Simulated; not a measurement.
NH3: single-point calculation

System: NH3.
Method: RKS PBE0-D4/def2-TZVPPD.

The geometry is one partner of a complex, in the basis of both. The input adds 4 ghost centres (basis functions without nuclei or electrons, not drawn) at the places of a partner molecule, so the energy is that in the basis of the pair. The geometry comes from this level: PBE0-D4/def2-TZVP.

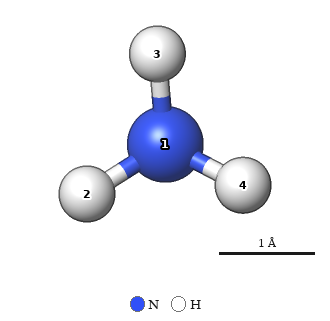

*The structure (ball-and-stick view, seen on its broad side; atoms are numbered from 1 in the order of the input).*

Bond lengths as drawn: H–N 1.02 Å.

### Summary

| quantity | value |
| --- | --- |
| outcome | converged |
| total energy | −1537.9220 eV |
| mean-field energy | −1537.9129 eV |
| dispersion energy | −0.0091 eV |
| SCF solution under orbital rotations | stable |
| hardware | 4 threads of Arm Neoverse N1, 15 GiB of memory available, shared host |
| wall time | 2 s (CPU time 6.7 s) |
| peak memory | 0.47 GiB |

### The input
```yaml
crystal:
  periodic: [false, false, false]
  atoms:
    - {symbol: N, position_ang: [-0.239657, 0.030753, -0.795692]}
    - {symbol: H, position_ang: [-0.235572, -0.901713, -1.197258]}
    - {symbol: H, position_ang: [0.393225, 0.619941, -1.327745]}
    - {symbol: H, position_ang: [-1.177937, 0.412749, -0.862592]}
basis:
  gaussian:
    orbitals: "def2-TZVPPD.json"
    ghost_atoms:
      - {symbol: F, position_ang: [-0.694248, -0.826752, 1.406765]}
      - {symbol: B, position_ang: [0.242733, -0.031163, 0.805840]}
      - {symbol: F, position_ang: [1.495804, -0.578341, 0.756646]}
      - {symbol: F, position_ang: [0.215752, 1.274526, 1.213836]}
hamiltonian: {xc: pbe0, dispersion: d4}
```

Run as:
```bash
dft run in.yaml --threads 4 --pin off --events-out ev --progress --plain --max-ram 9574MiB
```

### What the program printed
```
Functional definition: PBE0
  name "PBE0"
  cite "Adamo & Barone, J. Chem. Phys. 110, 6158 (1999) doi:10.1063/1.478522"
  cite "Perdew, Burke & Ernzerhof, Phys. Rev. Lett. 77, 3865 (1996) doi:10.1103/PhysRevLett.77.3865"
  parent pbe
  parameter a = 0.25
  parameter kappa = 0.804
  parameter beta = 0.06672455060314922
  exchange = (1 - a)*pbe_x(kappa = kappa, mu = beta*pi^2/3) + a*exact_x
  correlation = pbe_c(beta = beta)
1073 factors; their error is unknown
mean field evaluation 1: about -1532.5326 eV, gradient 5.4e1 eV
mean field evaluation 2: about -1525.9507 eV, gradient 7.3e1 eV
mean field evaluation 4: about -1537.9139 eV, gradient 3.5e-1 eV
mean field evaluation 8: about -1537.9128 eV, gradient 1.5e-3 eV
mean field -1537.91283171 eV, -56.5172541304 hartree, gradient 8.7e-5 eV, S^2 0.000000; 0 other end points of the search recorded, 0 dependent functions left out
reference -1537.91285997 eV, -56.5172551690 hartree; 5, 5 occupied and 240, 240 virtual orbitals, 1073 factors
Total energy: -1537.92196202 eV, -56.5175896633 hartree
```
